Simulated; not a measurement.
# Na2CoHgF6: single-point calculation

Na2CoHgF6 (10 atoms in the cell), computed with DFT PBEsol, scalar-relativistic, plane waves, PAW, no spin polarisation.

The structure derives from a Materials Project entry. It belongs to a series of runs on one base structure; here: a random strain and shift of atoms within the space group. Figures and captions count atoms from 1; the log counts them from 0 in places.

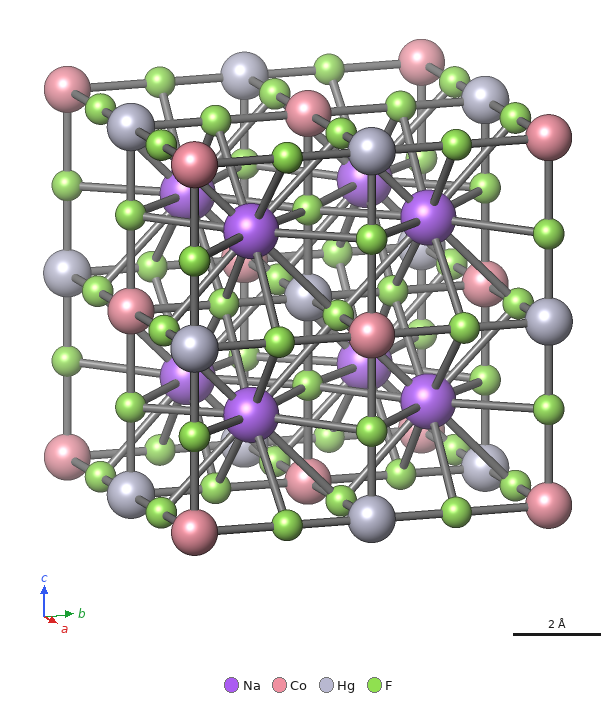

Fig. 1: The structure (ball-and-stick view of the cell 4 times as large as that of the calculation, set on its symmetry axes, seen slightly off an axis).

Input
```yaml
crystal:
  lattice:
    - [0.0, 4.3736311929, 4.3736311929]
    - [4.3736311929, 0.0, 4.3736311929]
    - [4.3736311929, 4.3736311929, 0.0]
  atoms:
    - { symbol: Na, position: [0.25, 0.25, 0.25] }
    - { symbol: Na, position: [0.75, 0.75, 0.75] }
    - { symbol: Co, position: [0.0, 0.0, 0.0] }
    - { symbol: Hg, position: [0.5, 0.5, 0.5] }
    - { symbol: F, position: [0.2612712, 0.2612712, 0.7387288] }
    - { symbol: F, position: [0.2612712, 0.7387288, 0.7387288] }
    - { symbol: F, position: [0.7387288, 0.7387288, 0.2612712] }
    - { symbol: F, position: [0.2612712, 0.7387288, 0.2612712] }
    - { symbol: F, position: [0.7387288, 0.2612712, 0.7387288] }
    - { symbol: F, position: [0.7387288, 0.2612712, 0.2612712] }
basis:
  ecutwfc: 420
kpoints:
  mp_grid: { grid: [8, 8, 8] }
hamiltonian:
  xc: pbesol
scf:
  occupations: { method: gaussian, width: 0.1 }
output:
  forces: true
  stress: true
  eigenvalues: true
```

Command:
```bash
dft run input.yaml --threads 2 --pin off --max-ram 3584MiB --backend cpu --events-out ev --progress --plain --runs-dir out
```

The program's output
```
Engine: dft, x86_64-unknown-linux-gnu
Pseudopotentials: kind: paw
Pseudopotential: Na, paw, valence charge 9, recommended cutoff 420 eV (normal), Na.paw
Pseudopotential: Co, paw, valence charge 17, recommended cutoff 420 eV (normal), Co.paw
Pseudopotential: Hg, paw, valence charge 20, recommended cutoff 420 eV (normal), Hg.paw
Pseudopotential: F, paw, valence charge 7, recommended cutoff 420 eV (normal), F.paw
Functional definition: PBEsol
  exchange = pbesol_x
  correlation = pbesol_c
Crystal: 10 atoms, lattice volume = 167.323 Å³
Basis set: ecut = 420 eV, 3287 PW (Γ), exchange–correlation on 90×90×90 points (8 copies of the dense FFT grid, shifted against one another)
Bands: 59, of which v1, the nominal top of the filled ones, is band 49 counted from 1 (48 counted from 0)
Symmetry: 48 space group operations
Space group: Fm-3m (ITA 225), of the structure as read, at distance tolerance 5.5e-5 Å
k-points: 29 of 512
Non-local potential: Na, projectors of the file, l = 0: 3, l = 1: 2, l = 2: 1
Non-local potential: Co, projectors of the file, l = 0: 3, l = 1: 2, l = 2: 3, l = 3: 1
Non-local potential: Hg, projectors of the file, l = 0: 3, l = 1: 2, l = 2: 2, l = 3: 1
Non-local potential: F, projectors of the file, l = 0: 2, l = 1: 2, l = 2: 1
PAW form: soft (Blöchl's): semilocal exchange-correlation on the pseudo side does not see the compensation charge
PAW frozen core: Na, regenerated for the run's functional, and the local potential with it (the file was generated under x = pbe(κ = 0.804, μ = 0.2195149727645171), c = pbe(β = 0.06672455060314922))
PAW frozen core: Co, regenerated for the run's functional, and the local potential with it (the file was generated under x = pbe(κ = 0.804, μ = 0.2195149727645171), c = pbe(β = 0.06672455060314922))
PAW frozen core: Hg, regenerated for the run's functional, and the local potential with it (the file was generated under x = pbe(κ = 0.804, μ = 0.2195149727645171), c = pbe(β = 0.06672455060314922))
PAW frozen core: F, regenerated for the run's functional, and the local potential with it (the file was generated under x = pbe(κ = 0.804, μ = 0.2195149727645171), c = pbe(β = 0.06672455060314922))
PAW one-centre angular grid: Na, 110 points (default); XC on 64 Gauss nodes
PAW one-centre angular grid: Co, 590 points (default); XC on 64 Gauss nodes
PAW one-centre angular grid: Hg, 590 points (default); XC on 64 Gauss nodes
PAW one-centre angular grid: F, 110 points (default); XC on 64 Gauss nodes
Initial density: superposition of atomic densities (neutral atoms: chi_scale 0, normalization atom), corrected by the library's trained network
Initial wavefunctions: pseudopotential atomic-orbital guess
Functional: x = pbesol(κ = 0.804, μ = 0.12345679012345678), c = pbesol(β = 0.046)
SCF iter   1: F=—  HF=-26513.479101 eV  |F-HF|=—  |Δ(HF+E_count)|=         —  Δρ=1.38e-2  dr2=2.72e-1  ethr=1.77e-3  ⟨swp⟩=5.8  Hψ=6140  notcnv=0  defer=23
preconditioner: auto → LDOS  [metal: Δε(μ)=0.038 eV  Ē_g=15.359 eV  σ=0.100 eV  W_gap=0.21  n_scr=58 (ndim 8)  ℏωp=25.2 eV  f_vac=0.299  D(μ)=6.48/eV (n_scr^D=58)  β→1.0]
SCF iter   2: F=—  HF=-26513.516089 eV  |F-HF|=—  |Δ(HF+E_count)|=   3.70e-2  Δρ=1.70e-2  dr2=2.98e-1  ethr=2.80e-4  ⟨swp⟩=2.1  Hψ=3539  notcnv=0  defer=120
SCF iter   3: F=—  HF=-26513.426818 eV  |F-HF|=—  |Δ(HF+E_count)|=   8.93e-2  Δρ=3.41e-3  dr2=1.19e-2  ethr=2.80e-4  ⟨swp⟩=2.4  Hψ=2524  notcnv=0  defer=120
SCF iter   4: F=—  HF=-26513.424249 eV  |F-HF|=—  |Δ(HF+E_count)|=   2.57e-3  Δρ=3.13e-4  dr2=1.07e-4  ethr=1.23e-5  ⟨swp⟩=2.1  Hψ=2524  notcnv=0  defer=120
SCF iter   5: F=—  HF=-26513.424249 eV  |F-HF|=—  |Δ(HF+E_count)|=   1.13e-7  Δρ=1.86e-4  dr2=3.80e-5  ethr=1.10e-7  ⟨swp⟩=2.0  Hψ=2970  notcnv=0  defer=120
SCF iter   6: F=—  HF=-26513.424361 eV  |F-HF|=—  |Δ(HF+E_count)|=   1.12e-4  Δρ=1.10e-4  dr2=1.74e-5  ethr=3.92e-8  ⟨swp⟩=1.0  Hψ=1698  notcnv=0  defer=119
SCF iter   7: F=—  HF=-26513.424360 eV  |F-HF|=—  |Δ(HF+E_count)|=   1.14e-6  Δρ=5.44e-5  dr2=4.72e-6  ethr=1.79e-8  ⟨swp⟩=1.0  Hψ=1593  notcnv=0  defer=119
SCF iter   8: F=-26513.424359 eV  HF=-26513.424359 eV  |F-HF|=5.56e-8  |Δ(HF+E_count)|=   3.65e-7  Δρ=8.50e-6  dr2=7.74e-8  ethr=1.03e-10  ⟨swp⟩=9.4  Hψ=7612  notcnv=0
SCF 1 converged in 8 iterations: F = -26513.424359 eV  dr2 = 7.74e-8
  greatest PAW one-centre occupation: 1.002 electrons in one spin orbital (limit 2), on the Co atom at site 2 (counted from 0), in its partial waves of l = 1
```

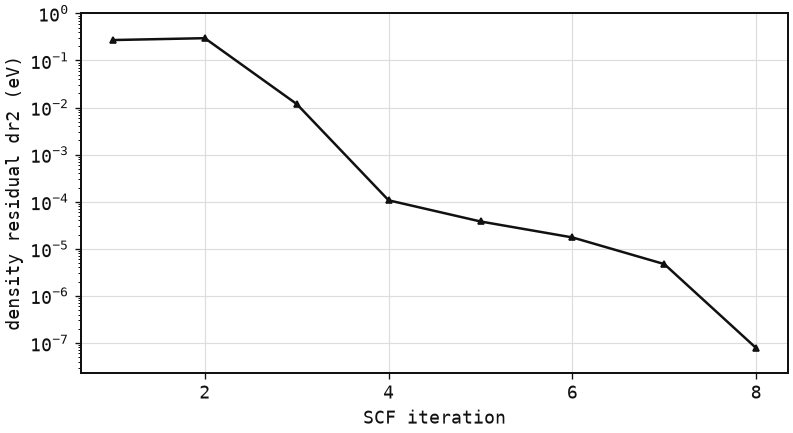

Fig. 2: Convergence of the self-consistent field: density residual dr2 against the SCF iteration. The residual falls almost steadily, with no more than small rises.

```
SCF converged after 8 iterations
Free energy (F): -26513.424359 eV
Harris-Foulkes:  -26513.424359 eV  (|F-HF|=5.56e-8)
Internal energy: -26513.389824 eV  (E = F + TS)
E sigma→0 (E₀):  -26513.407092 eV
Entropy (-TS):   -0.034535 eV (-3.454 meV/atom)
Fermi energy:    4.316048 eV
--- Per-component energies (eV) ---
  E_band       = -1695.702713
  E_kinetic    = 2517.781493
  E_local      = -14521.886385  (includes V_loc(G=0)·N_el)
  E_nonlocal   = 1227.603883
  E_hartree    = 5826.014391
  E_xc         = -915.237286
  E_vxc        = -1160.461801  (∫ρ·V_xc dr)
  E_paw        = -12957.544280  (= ΣΔE_a)
  E_vpaw       = -1410.796884  (= ΣTr[D̂ρ^β])
  E_aug_tail   = 0.012915  (compensation charges beyond the density's cutoff)
  E_ewald      = -7691.015668
  E_core_change = 0.881114  (= ΣΔE_core)
  E_smearing   = -0.034535  (= −TS)
  E_closure    = 0.000000  (closes the sum)
  Σ components = -26513.424359   (vs F -26513.424359, Δ=0.00e0)
--- Forces (eV/Å), atoms counted from 1 ---
  atom   1  Na     0.00000000     0.00000000    -0.00000000
  atom   2  Na    -0.00000000     0.00000000    -0.00000000
  atom   3  Co     0.00000000    -0.00000000     0.00000000
  atom   4  Hg     0.00000000    -0.00000000     0.00000000
  atom   5  F     -0.00000000     0.00000000    -3.20777743
  atom   6  F      3.20777743     0.00000000    -0.00000000
  atom   7  F     -0.00000000     0.00000000     3.20777743
  atom   8  F      0.00000000    -3.20777743     0.00000000
  atom   9  F     -0.00000000     3.20777743     0.00000000
  atom  10  F     -3.20777743    -0.00000000     0.00000000
  max |Σ_I F_I| component: 2.22e-15 eV/Å
--- Stress (GPa, compression-positive) ---
       -1.308670      -0.000000      -0.000000
       -0.000000      -1.308670      -0.000000
        0.000000       0.000000      -1.308670
  P = ⅓ Tr σ = -1.3087 GPa (-13.087 kbar)
--- Band table (eV; the first three rows and the last of 29) ---
  k-point 0: bands = ["-109.1115", "-89.5547", "-57.6268", "-57.6268", "-57.6268", "-53.0226", "-53.0226", "-53.0226", "-47.6355", "-47.6354", "-19.6982", "-19.6982", "-19.6982", "-19.6959", "-19.6959", "-19.6959", "-18.7174", "-18.3621", "-18.3621", "-18.3432", "-18.3432", "-18.3432", "-3.2423", "-3.2423", "-3.1511", "-2.3130", "-2.3130", "-2.3130", "-1.2007", "-1.2007", "-1.2007", "0.4500", "0.4500", "0.4500", "0.4735", "0.4735", "0.4735", "0.7624", "0.7624", "0.7624", "0.9002", "0.9002", "0.9002", "2.4852", "2.4852", "4.0849", "4.0849", "4.0849", "4.8701", "4.8701", "5.0446", "9.6850", "9.9770", "11.1527", "11.4933", "11.4933", "11.4933", "12.2809", "12.2809"]
  k-point 1: bands = ["-109.1115", "-89.5547", "-57.6268", "-57.6268", "-57.6268", "-53.0226", "-53.0226", "-53.0226", "-47.6355", "-47.6354", "-19.6985", "-19.6982", "-19.6982", "-19.6966", "-19.6961", "-19.6961", "-18.7072", "-18.3681", "-18.3681", "-18.3531", "-18.3369", "-18.3369", "-3.2468", "-3.2468", "-3.0989", "-2.3069", "-2.2998", "-2.2998", "-1.2504", "-1.1765", "-1.1765", "0.3023", "0.3515", "0.3515", "0.4503", "0.4503", "0.4869", "0.8252", "0.8512", "0.8512", "0.8734", "0.8734", "0.8853", "2.5463", "2.5463", "4.0804", "4.0825", "4.0825", "4.8053", "4.8053", "5.2308", "9.7259", "9.9110", "10.4993", "11.4399", "11.4399", "11.6804", "12.4924", "12.4924"]
  k-point 2: bands = ["-109.1115", "-89.5546", "-57.6268", "-57.6268", "-57.6268", "-53.0226", "-53.0226", "-53.0226", "-47.6355", "-47.6354", "-19.6994", "-19.6982", "-19.6982", "-19.6982", "-19.6966", "-19.6966", "-18.6798", "-18.3795", "-18.3770", "-18.3770", "-18.3274", "-18.3274", "-3.2574", "-3.2574", "-2.9568", "-2.2888", "-2.2659", "-2.2659", "-1.3916", "-1.1175", "-1.1175", "0.0392", "0.1699", "0.1699", "0.4420", "0.4420", "0.5253", "0.7887", "0.7887", "0.8440", "0.8979", "0.9814", "0.9814", "2.7028", "2.7028", "4.0694", "4.0767", "4.0767", "4.6394", "4.6394", "5.7359", "9.2177", "9.8353", "10.2256", "11.3967", "11.3967", "11.9700", "12.3552", "12.3552"]
  k-point 28: bands = ["-109.1115", "-89.5546", "-57.6268", "-57.6268", "-57.6268", "-53.0226", "-53.0226", "-53.0225", "-47.6355", "-47.6355", "-19.7043", "-19.7031", "-19.6985", "-19.6985", "-19.6954", "-19.6954", "-18.6103", "-18.4541", "-18.3759", "-18.3465", "-18.3465", "-18.3283", "-3.4917", "-3.2635", "-2.6530", "-2.2475", "-2.2475", "-2.1489", "-1.2343", "-0.9634", "-0.9634", "-0.0228", "-0.0228", "0.2371", "0.2376", "0.2376", "0.2542", "0.3555", "0.7233", "0.7233", "1.1082", "1.1082", "1.2989", "2.2884", "2.7578", "4.0771", "4.0771", "4.0900", "4.3401", "4.5089", "8.2136", "8.4329", "8.7582", "8.7582", "11.4452", "11.8273", "12.0730", "12.0730", "14.2085"]
```

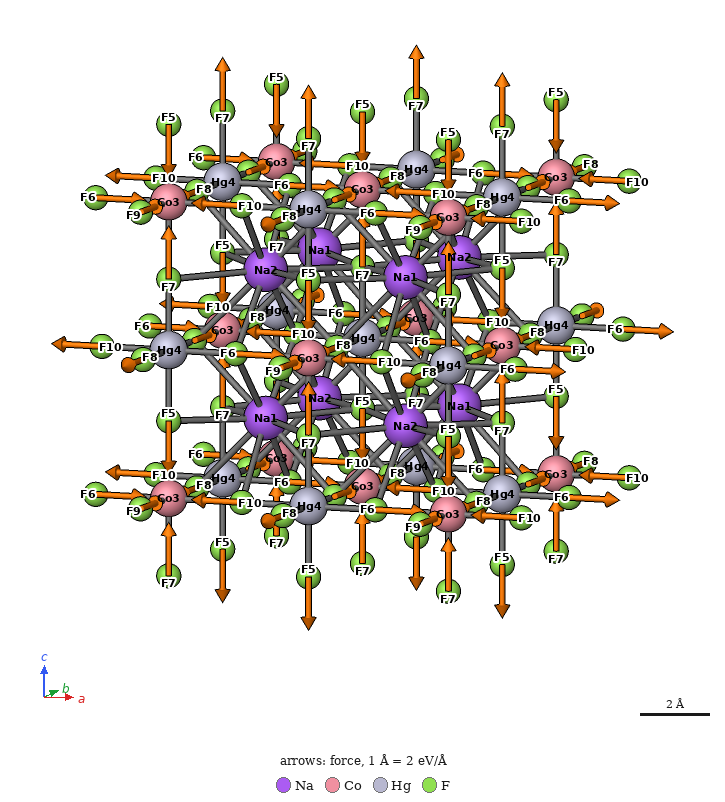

Fig. 3: Forces on the atoms as orange arrows (ball-and-stick view of the cell 4 times as large as that of the calculation, set on its symmetry axes, seen slightly off an axis; bonded neighbours outside the cell are drawn too; atoms are numbered from 1 in the order of the input). The largest act on all 6 F atoms (3.21 eV/Å). The geometry is not a stationary point of this energy.

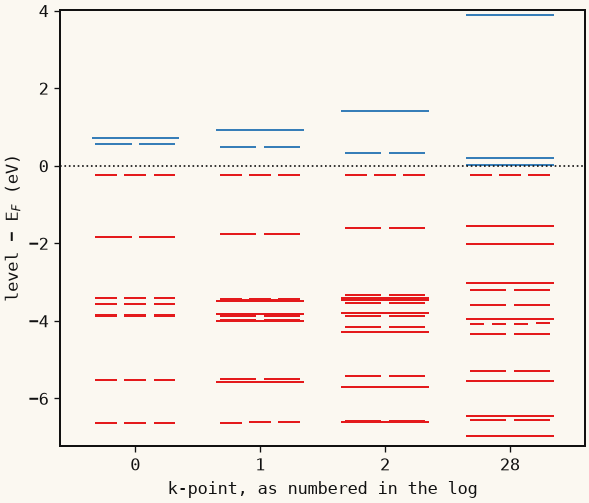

Fig. 4: Kohn–Sham levels near the Fermi level (dotted) at the few k-points that the log prints; levels within 0.02 eV of each other stand side by side. The system is metallic on the full mesh.

Results in brief

- outcome: converged
- space group (tolerance 0.01 Å): Fm-3m (225)
- electrons treated: 97
- free energy: −26513.4244 eV
- Fermi energy: 4.316 eV
- gap on the k-point mesh: none (metallic)
- pressure: −1.31 GPa
- largest force (length of the vector): 3.208 eV/Å
- hardware: 2 threads of AMD EPYC (Zen 3), 189 GiB of memory available, shared host
- wall time: 14 s (CPU time 26 s)
- peak memory: 0.64 GiB

The run has no spin polarisation, so a magnetic state may lie lower. Spin–orbit coupling is left out, which matters for Hg.
